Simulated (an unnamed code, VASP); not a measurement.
# CuTe in two plane-wave programs

One calculation is typed for both programs; each brings its own data sets and cutoff. How far apart do they land?

Calculated with the unnamed code; plane waves, with VASP 6.6.1 beside it; relaxation of cell and atoms at PBEsol.

## (1) Set-up

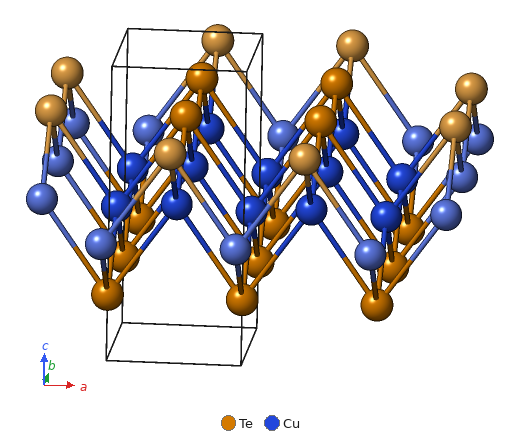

The starting structure, seen slightly off an axis (tellurium orange, copper blue). 2×2×1 cells are drawn. Some periodic images of atoms are drawn too.

Structure file:

```cif
data_structure
_symmetry_space_group_name_H-M 'P 1'
_symmetry_Int_Tables_number 1
_cell_length_a 3.1410
_cell_length_b 3.9835
_cell_length_c 7.0051
_cell_angle_alpha 90.000
_cell_angle_beta 90.000
_cell_angle_gamma 90.000
_cell_volume 87.65
loop_
_atom_site_label
_atom_site_type_symbol
_atom_site_fract_x
_atom_site_fract_y
_atom_site_fract_z
_atom_site_occupancy
Te1 Te 0.50000 0.50000 0.77535 1
Te2 Te 0.00000 0.00000 0.22465 1
Cu3 Cu 0.50000 0.00000 0.54008 1
Cu4 Cu 0.00000 0.50000 0.45992 1
```

## (2) the unnamed code: relaxation of cell and atoms, PBEsol

The unnamed code runs on its default PAW (the set named soft_2) files.

The relaxed volume is the usual yardstick between codes: its relative difference is about their pressure difference at one cell divided by the bulk modulus.

input.yaml

```yaml
crystal:
  lattice:
    - [3.1410485525, 0.0, 0.0]
    - [0.0, 3.9834682529, 0.0]
    - [0.0, 0.0, 7.0051181459]
  atoms:
    - { symbol: Te, position: [0.5, 0.5, 0.775350236] }
    - { symbol: Te, position: [0.0, 0.0, 0.224649764] }
    - { symbol: Cu, position: [0.5, 0.0, 0.5400762953] }
    - { symbol: Cu, position: [0.0, 0.5, 0.4599237047] }
hamiltonian:
  xc: pbesol
  pseudopotentials: { kind: paw }
kpoints:
  mp_grid: { grid: [16, 12, 8] }
scf:
  occupations: { method: methfessel_paxton, width: 0.15 }
relax:
  f_tol: 0.01
  max_steps: 60
  cell: { stress_tol: 0.05 }
output:
  forces: true
  stress: true
```

On the command line:

```sh
> dft run input.yaml --threads 4 --pin off --max-ram 9216MiB --backend cpu --events-out ev --progress --plain --runs-dir out
```

Numbers of over 12 decimals in the logs are rounded to 6 here.

The log of the run:

```text
Engine: dft, aarch64-unknown-linux-gnu
Pseudopotentials: kind: paw
Pseudopotential: Te, paw, valence charge 16, recommended cutoff 420 eV (normal), Te.paw
Pseudopotential: Cu, paw, valence charge 19, recommended cutoff 420 eV (normal), Cu.paw
Functional definition: PBEsol
  exchange = pbesol_x
  correlation = pbesol_c
Crystal: 4 atoms, lattice volume = 87.650 Å³
Basis set: ecut = 420 eV, 1733 PW (Γ), exchange–correlation on 48×54×96 points (8 copies of the dense FFT grid, shifted against one another)
Bands: 42, of which v1, the nominal top of the filled ones, is band 35 counted from 1 (34 counted from 0)
Symmetry: 8 space group operations
Space group: Pmmn (ITA 59), of the structure as read, at distance tolerance 4.4e-5 Å
k-points: 315 of 1536
Non-local potential: Te, projectors of the file, l = 0: 2, l = 1: 2, l = 2: 2, l = 3: 2
Non-local potential: Cu, projectors of the file, l = 0: 3, l = 1: 2, l = 2: 3, l = 3: 1
PAW form: soft (Blöchl's): semilocal exchange-correlation on the pseudo side does not see the compensation charge
PAW frozen core: Te, regenerated for the run's functional, and the local potential with it (the file was generated under x = pbe(κ = 0.804, μ = 0.219515), c = pbe(β = 0.066725))
PAW frozen core: Cu, regenerated for the run's functional, and the local potential with it (the file was generated under x = pbe(κ = 0.804, μ = 0.219515), c = pbe(β = 0.066725))
PAW one-centre angular grid: Te, 590 points (default); XC on 64 Gauss nodes
PAW one-centre angular grid: Cu, 590 points (default); XC on 64 Gauss nodes
Initial density: superposition of atomic densities (neutral atoms: chi_scale 0, normalization atom), corrected by the library's trained network
Initial wavefunctions: pseudopotential atomic-orbital guess
Functional: x = pbesol(κ = 0.804, μ = 0.123457), c = pbesol(β = 0.046)
SCF iter   1: F=—  HF=-26980.778983 eV  |F-HF|=—  |Δ(HF+E_count)|=         —  Δρ=1.21e-2  dr2=8.53e-2  ethr=1.77e-3  ⟨swp⟩=7.1  Hψ=53424  notcnv=0  defer=15
preconditioner: auto → LDOS  [metal: Δε(μ)=0.008 eV  Ē_g=8.615 eV  σ=0.150 eV  W_gap=0.04  n_scr=24 (ndim 8)  ℏωp=23.1 eV  f_vac=0.073  D(μ)=1.49/eV (n_scr^D=4)  β→1.0]
SCF iter   2: F=—  HF=-26980.807827 eV  |F-HF|=—  |Δ(HF+E_count)|=   2.88e-2  S|Δr|=    0.00e0  Δρ=1.73e-2  dr2=1.43e-1  ethr=1.22e-4  ⟨swp⟩=2.0  Hψ=28303  notcnv=0  defer=671
SCF iter   3: F=—  HF=-26980.768345 eV  |F-HF|=—  |Δ(HF+E_count)|=   3.95e-2  S|Δr|=    0.00e0  Δρ=5.74e-3  dr2=1.82e-2  ethr=1.22e-4  ⟨swp⟩=2.0  Hψ=25097  notcnv=0  defer=671
SCF iter   4: F=—  HF=-26980.763376 eV  |F-HF|=—  |Δ(HF+E_count)|=   4.97e-3  S|Δr|=    0.00e0  Δρ=1.40e-3  dr2=1.04e-3  ethr=2.59e-5  ⟨swp⟩=2.0  Hψ=19240  notcnv=0  defer=39
SCF iter   5: F=—  HF=-26980.763147 eV  |F-HF|=—  |Δ(HF+E_count)|=   2.29e-4  S|Δr|=    0.00e0  Δρ=1.72e-4  dr2=1.66e-5  ethr=1.48e-6  ⟨swp⟩=2.0  Hψ=16678  notcnv=0  defer=39
SCF iter   6: F=—  HF=-26980.763138 eV  |F-HF|=—  |Δ(HF+E_count)|=   8.70e-6  S|Δr|=    0.00e0  Δρ=2.50e-5  dr2=3.54e-7  ethr=2.38e-8  ⟨swp⟩=2.6  Hψ=21634  notcnv=0  defer=39
SCF iter   7: F=-26980.763138 eV  HF=-26980.763138 eV  |F-HF|=2.47e-8  |Δ(HF+E_count)|=   1.47e-7  S|Δr|=    0.00e0  Δρ=4.52e-6  dr2=3.30e-8  ethr=1.43e-10  ⟨swp⟩=5.0  Hψ=47635  notcnv=0
SCF 1 converged in 7 iterations: F = -26980.763138 eV  dr2 = 3.30e-8
  greatest PAW one-centre occupation: 1.000 electrons in one spin orbital (limit 2), on the Cu atom at site 3 (counted from 0), in its partial waves of l = 0
relax step   1: F+E_penalty+E_count = -26980.76313799 eV  Δ(F+E_penalty+E_count) = +0.000e0 eV  max|allowed force component| = 4.376e-2 eV/Å  Δτ_max = 0.0000 Å  P = -0.197 GPa  Ω = 87.650 Å³  (7 SCF iters, dr2 threshold 1.00e-7 eV, accepted)
[...]
relax step   2: F+E_penalty+E_count = -26980.76339916 eV  Δ(F+E_penalty+E_count) = -2.612e-4 eV  max|allowed force component| = 1.315e-2 eV/Å  Δτ_max = 0.0095 Å  P = +0.044 GPa  Ω = 87.773 Å³  energy of the carried Pulay correction = -4.058e-5 eV  (6 SCF iters, dr2 threshold 1.81e-7 eV, accepted)
[...]
relax step   3: F+E_penalty+E_count = -26980.76344386 eV  Δ(F+E_penalty+E_count) = -4.470e-5 eV  max|allowed force component| = 6.990e-3 eV/Å  Δτ_max = 0.0015 Å  P = -0.011 GPa  Ω = 87.806 Å³  energy of the carried Pulay correction = -5.175e-5 eV  (5 SCF iters, dr2 threshold 1.69e-8 eV, accepted)
[...]
relax step   4: F+E_penalty+E_count = -26980.76349827 eV  Δ(F+E_penalty+E_count) = -5.441e-5 eV  max|allowed force component| = 7.006e-3 eV/Å  Δτ_max = 0.0000 Å  P = -0.011 GPa  Ω = 87.806 Å³  stress off target by 3.50e-2 GPa  SCF on the basis re-selected at this cell (its energy is not comparable with the rows above)  (5 SCF iters)
basis re-selected at this cell: Δ(F+E_penalty+E_count) = -5.441e-5 eV, ΔP = -0.000 GPa vs the last step (what re-selecting the basis moved, of the pressure what is left beyond the Pulay correction that the steps carried, after the strain that the cell walked since its last selection, with what the two solves' SCF thresholds leave and, on support functions, any second-order correction that the steps lacked; it is no m [...]
SCF converged after 5 iterations
Stability not checked: this state was not tested for a lower state beside it, because cold or Methfessel-Paxton smearing, or corrected tetrahedra, fill the levels in a way that the test cannot read (fill_not_monotonic; see scf.lower_state_search)
Free energy (F): -26980.763498 eV
Harris-Foulkes:  -26980.763498 eV  (|F-HF|=2.55e-11)
Internal energy: -26980.764402 eV  (E = F + TS)
E sigma→0 (E₀):  -26980.763724 eV
Entropy (-TS):   0.000904 eV (0.226 meV/atom)
Fermi energy:    11.318075 eV
--- Per-component energies (eV) ---
  E_band       = -1377.624058
  E_kinetic    = 963.830868
  E_local      = -15621.266706  (includes V_loc(G=0)·N_el)
  E_nonlocal   = 176.589910
  E_hartree    = 7607.995192
  E_xc         = -424.679423
  E_vxc        = -438.976230  (∫ρ·V_xc dr)
  E_paw        = -12430.008946  (= ΣΔE_a)
  E_vpaw       = -1673.791947  (= ΣTr[D̂ρ^β])
  E_aug_tail   = 0.000147  (compensation charges beyond the density's cutoff)
  E_ewald      = -7254.387478
  E_core_change = 1.162035  (= ΣΔE_core)
  E_smearing   = 0.000904  (= −TS)
  E_closure    = -0.000000  (closes the sum)
  Σ components = -26980.763498   (vs F -26980.763498, Δ=0.00e0)
--- Forces (eV/Å), atoms counted from 1 ---
  atom   1  Te     0.00000000     0.00000000     0.00157501
  atom   2  Te     0.00000000     0.00000000    -0.00157501
  atom   3  Cu     0.00000000     0.00000000    -0.00700556
  atom   4  Cu     0.00000000     0.00000000     0.00700556
  max |Σ_I F_I| component: 8.67e-19 eV/Å
--- Stress (GPa, compression-positive) ---
       -0.034978       0.000000       0.000000
        0.000000      -0.008964       0.000000
        0.000000       0.000000       0.009510
  P = ⅓ Tr σ = -0.0115 GPa (-0.115 kbar)
--- Relaxed structure (3 steps of the walk, 3 accepted, 1 SCFs on fresh bases) ---
  F+E_penalty+E_count = -26980.76349827 eV   max|allowed force component| = 7.006e-3 eV/Å   (the final SCF, on the basis selected at the relaxed cell)
  cell:  # Å, volume = 87.8063 Å³
    - [3.145682, 0.0, 0.0]
    - [0.0, 3.977114, 0.0]
    - [0.0, 0.0, 7.018477]
  atoms:
    - { symbol: Te, position: [0.5, 0.5, 0.774131] }
    - { symbol: Te, position: [0.0, 0.0, 0.225869] }
    - { symbol: Cu, position: [0.5, 0.0, 0.539596] }
    - { symbol: Cu, position: [0.0, 0.5, 0.460404] }
```

It took 55 s on 4 threads of Arm Neoverse V1, shared host; peak memory 1 GiB; 3.6 min of CPU time.

## (3) VASP: relaxation of cell and atoms, PBEsol

The same cell, functional, mesh and smearing now go to VASP, with its own data sets and cutoff.

Lines of VASP's logs that name or quote its potential files are left out.

INCAR

```
SYSTEM = CuTe
PREC = Accurate
ENCUT = 520
EDIFF = 1E-07
NELM = 100
ISMEAR = 1
SIGMA = 0.15
LREAL = .FALSE.
ALGO = Normal
GGA = PS
NBANDS = 23
LASPH = .TRUE.
LORBIT = 11
LWAVE = .FALSE.
LCHARG = .FALSE.
KPAR = 4
IBRION = 2
NSW = 50
ISIF = 3
EDIFFG = -0.005
```

POSCAR

```
CuTe
1.0
    3.1410485525      0.0000000000      0.0000000000
    0.0000000000      3.9834682529      0.0000000000
    0.0000000000      0.0000000000      7.0051181459
Te Cu
2 2
Direct
    0.5000000000      0.5000000000      0.7753502360
    0.0000000000      0.0000000000      0.2246497640
    0.5000000000      0.0000000000      0.5400762953
    0.0000000000      0.5000000000      0.4599237047
```

KPOINTS

```
Automatic mesh
0
Gamma
16 12 8
0 0 0
```

PAW data sets: Te and Cu (PBE family, release 64).

On the command line:

```sh
> mpirun -np 4 vasp_std
```

The log of the run:

```text
[banner, memory and clock lines left out]
running    4 mpi-ranks, on    1 nodes
 distrk:  each k-point on    1 cores,    4 groups
 distr:  one band on    1 cores,    1 groups

 POSCAR found type information on POSCAR TeCu
 POSCAR found :  2 types and       4 ions
|                                                                             |
|               ----> ADVICE to this user running VASP <----                  |
|                                                                             |
|     You enforced a specific xc type in the INCAR file but a different       |
|     [... a line on the potential file left out ...]
|     I HOPE YOU KNOW WHAT YOU ARE DOING!                                     |
|                                                                             |

 LDA part: xc-table for (Slater+PW92), standard interpolation
 POSCAR, INCAR and KPOINTS ok, starting setup
 FFT: planning ... GRIDC
 FFT: planning ... GRID_SOFT
 FFT: planning ... GRID
 WAVECAR not read
 entering main loop
       N       E                     dE             d eps       ncg     rms          rms(c)
DAV:   1     0.233654239782E+03    0.23365E+03   -0.14367E+04 14490   0.170E+03
DAV:   2     0.194737652087E+00   -0.23346E+03   -0.22385E+03 14525   0.327E+02
DAV:   3    -0.171725267778E+02   -0.17367E+02   -0.16734E+02 19217   0.114E+02
DAV:   4    -0.178344838096E+02   -0.66196E+00   -0.66047E+00 19119   0.194E+01
DAV:   5    -0.178600611822E+02   -0.25577E-01   -0.25575E-01 22351   0.374E+00    0.167E+01
DAV:   6    -0.184814468840E+02   -0.62139E+00   -0.34407E+01 17570   0.160E+02    0.121E+01
DAV:   7    -0.158926470522E+02    0.25888E+01   -0.91163E+00 19103   0.906E+01    0.377E+00
DAV:   8    -0.159398756337E+02   -0.47229E-01   -0.13646E+00 23227   0.231E+01    0.241E+00
DAV:   9    -0.158929731573E+02    0.46902E-01   -0.34234E-01 21285   0.152E+01    0.164E+00
DAV:  10    -0.159018289591E+02   -0.88558E-02   -0.44443E-02 18094   0.669E+00    0.117E+00
DAV:  11    -0.158930568408E+02    0.87721E-02   -0.14910E-02 19008   0.425E+00    0.163E-01
DAV:  12    -0.158929909108E+02    0.65930E-04   -0.60264E-03 23248   0.118E+00    0.970E-02
DAV:  13    -0.158930429796E+02   -0.52069E-04   -0.50874E-04 21800   0.228E-01    0.187E-01
DAV:  14    -0.158930059310E+02    0.37049E-04   -0.33521E-05 17094   0.427E-02    0.186E-01
DAV:  15    -0.158929886537E+02    0.17277E-04   -0.20420E-05 16995   0.252E-02    0.158E-01
DAV:  16    -0.158929846496E+02    0.40041E-05   -0.37278E-06 23038   0.187E-02    0.117E-01
DAV:  17    -0.158929835321E+02    0.11175E-05   -0.42007E-07 18348   0.117E-02    0.977E-02
DAV:  18    -0.158929817451E+02    0.17870E-05   -0.46432E-06 17585   0.120E-02    0.258E-02
DAV:  19    -0.158929818061E+02   -0.60985E-07   -0.24506E-07 15269   0.354E-03
   1 F= -.15892982E+02 E0= -.15893267E+02  d E =-.158930E+02
 curvature:   0.00 expect dE= 0.000E+00 dE for cont linesearch  0.000E+00
 trial: gam= 0.00000 g(F)=  0.703E-06 g(S)=  0.389E-04 ort = 0.000E+00 (trialstep = 0.100E+01)
 search vector abs. value=  0.396E-04
 bond charge predicted
       N       E                     dE             d eps       ncg     rms          rms(c)
DAV:   1    -0.158937198278E+02   -0.73808E-03   -0.11304E-02 16772   0.243E+00    0.225E-01
DAV:   2    -0.158935066290E+02    0.21320E-03   -0.78692E-03 17514   0.281E+00    0.143E-01
DAV:   3    -0.158929981874E+02    0.50844E-03   -0.20313E-03 17730   0.151E+00    0.395E-02
DAV:   4    -0.158929775033E+02    0.20684E-04   -0.10310E-04 17650   0.814E-02    0.183E-02
DAV:   5    -0.158929723268E+02    0.51765E-05   -0.13190E-05 21622   0.119E-01    0.522E-03
DAV:   6    -0.158929718394E+02    0.48743E-06   -0.32353E-06 22810   0.293E-02    0.126E-03
DAV:   7    -0.158929718827E+02   -0.43327E-07   -0.84511E-08  9506   0.332E-03
   2 F= -.15892972E+02 E0= -.15893260E+02  d E =0.992345E-05
 trial-energy change:    0.000010  1 .order   -0.000003   -0.000040    0.000033
 step:   0.3115(harm=  0.5447)  dis= 0.00004  next Energy=   -15.892988 (dE=-0.577E-05)
 bond charge predicted
       N       E                     dE             d eps       ncg     rms          rms(c)
DAV:   1    -0.158933353248E+02   -0.36349E-03   -0.53441E-03 16716   0.167E+00    0.155E-01
DAV:   2    -0.158932405198E+02    0.94805E-04   -0.37310E-03 17458   0.193E+00    0.973E-02
DAV:   3    -0.158929966804E+02    0.24384E-03   -0.96377E-04 17723   0.105E+00    0.272E-02
DAV:   4    -0.158929874539E+02    0.92266E-05   -0.50225E-05 16581   0.531E-02    0.131E-02
DAV:   5    -0.158929852661E+02    0.21878E-05   -0.74535E-06 20832   0.901E-02    0.345E-03
DAV:   6    -0.158929850801E+02    0.18592E-06   -0.16555E-06 22904   0.223E-02    0.942E-04
DAV:   7    -0.158929850702E+02    0.99963E-08   -0.76614E-08  8862   0.182E-03
   3 F= -.15892985E+02 E0= -.15893271E+02  d E =-.326403E-05
 curvature:  -0.20 expect dE=-0.854E-06 dE for cont linesearch -0.501E-07
 trial: gam= 0.18672 g(F)=  0.266E-05 g(S)=  0.159E-05 ort =-0.314E-05 (trialstep = 0.862E+00)
 search vector abs. value=  0.446E-05
 reached required accuracy - stopping structural energy minimisation
```

(Continued in part 2 of 2.)

[Lines on the potential files, build, host, timing and source positions are cut from VASP's logs without a mark.]

[Logs are printed without paths, hosts, clocks, repeated set-up lines and the standing remarks that a program may print on its own settings, such as how far it seeks lower states.]

[Hosts, paths, dates, database ids (printed as entryN), source tags and the programs' standing remarks are cut or masked in the printed files.]
